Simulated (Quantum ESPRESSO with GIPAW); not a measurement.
# Why O(1) and O(3) differ in the NMR of (NH₄)₂SeO₄

(NH₄)₂SeO₄, monoclinic, space group C2/m (No. 12). Shieldings were computed by the GIPAW method with PBEsol in Quantum ESPRESSO, after atoms and cell had been relaxed with PBEsol-D3(BJ). The method adds up four parts: the currents of the core electrons, of the valence electrons as smooth waves, and two corrections for what these waves miss close to the nucleus, one diamagnetic and one paramagnetic.

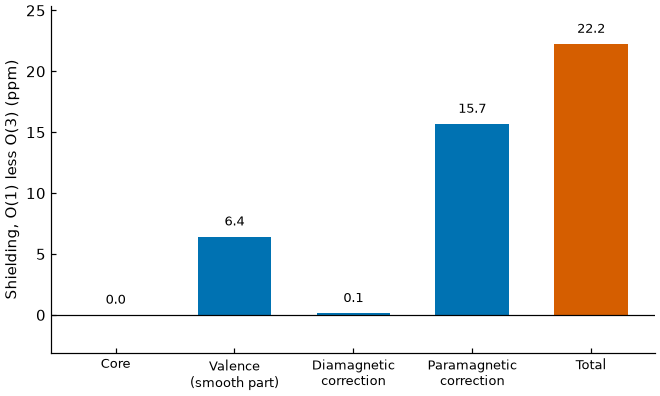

| site | neighbours | core | valence | diamagnetic corr. | paramagnetic corr. | shielding (ppm) |
| --- | --- | --- | --- | --- | --- | --- |
| O(3) | one Se at 1.66 Å | 270.5 | −14.3 | 16.8 | −315.3 | −42.3 |
| O(2) | one Se at 1.67 Å | 270.5 | −8.1 | 16.9 | −300.3 | −20.9 |
| O(1) | one Se at 1.67 Å | 270.5 | −7.8 | 16.9 | −299.7 | −20.0 |

O(1) is shielded by 22.2 ppm more than O(3). Most of this, 15.7 ppm, comes from the paramagnetic correction. The core, though it shields strongly, is taken from the free atom and drops out of the difference. The paramagnetic part depends on how easily the field mixes filled with empty states around the atom, which is where neighbours and bonds tell.

Wall times in the study that this comes from, which may hold more runs than are used here (PBEsol, H8SeN2O4, 30 atoms, k-mesh 3×3×2, cutoff 65 Ry), all on 8 MPI ranks of Intel Xeon at 2.60GHz (Ice Lake), shared host:

| program | run | wall time |
| --- | --- | --- |
| Quantum ESPRESSO's pw.x | SCF | 2.2 min |
| Quantum ESPRESSO's gipaw.x | NMR shieldings | 22 min |

Each time is that of one step. Some steps read the files of earlier runs, which need not all be listed here.

[This study's Quantum ESPRESSO runs used a patched development version (8.0dev).]
